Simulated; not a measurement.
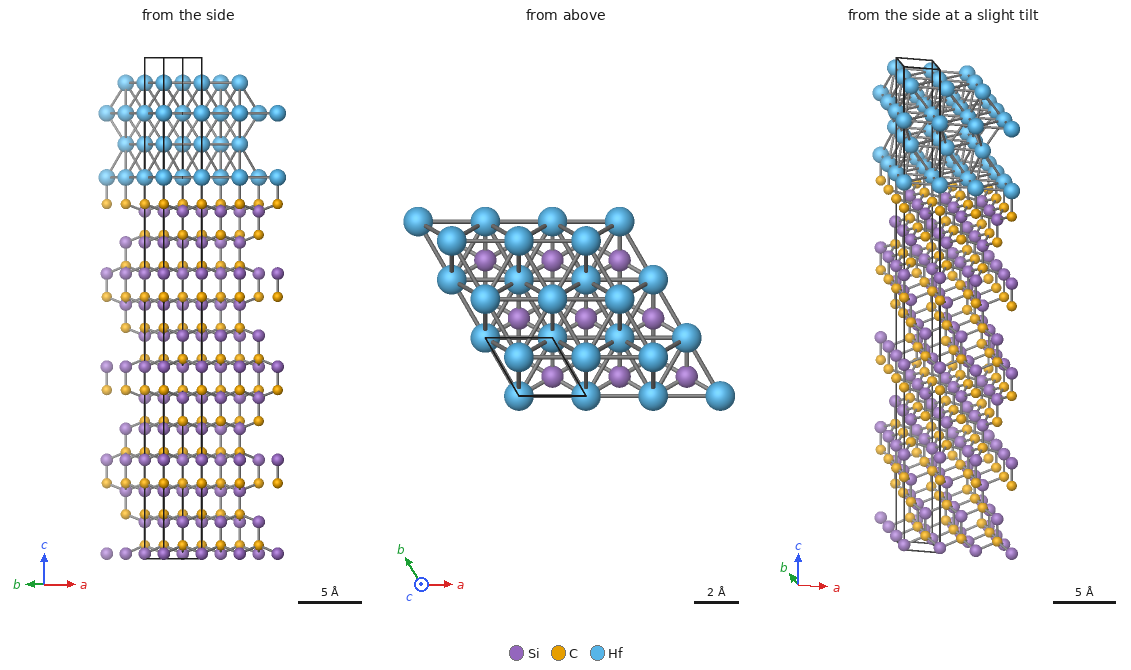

A ball-and-stick picture of a periodic stack of two materials, seen from the side, from above and from the side at a slight tilt; the box is the simulation cell in a reduced setting, and 3×3 cells are drawn in the plane (a layer on the cell's face shows at both ends).

Q: What is joined to what, and on which faces?

A: SiC (0 0 1) (P6_3mc, 24 atoms) and Hf (0 0 1) (P6_3/mmc, 4 atoms).

Q: Give the in-plane cell and the period of the stack.

A: The in-plane vectors are 3.06 and 3.06 Å long, those of SiC, to which Hf is strained; the stack repeats after 40.4 Å.

The atoms and the stacking vector were relaxed with the program, DFT LDA, scalar-relativistic, plane waves, PAW, the in-plane cell held. The two parents, named as they started, are listed structures, not always the stable forms, and thin layers can change their stacking on relaxation.

Run time: the LDA cell relaxation behind this (28 atoms in its input) needed 3.4 min (wall time) on 8 threads of Arm Neoverse V2, with a peak memory of 2.1 GiB. The host was shared, and the program was a development build.
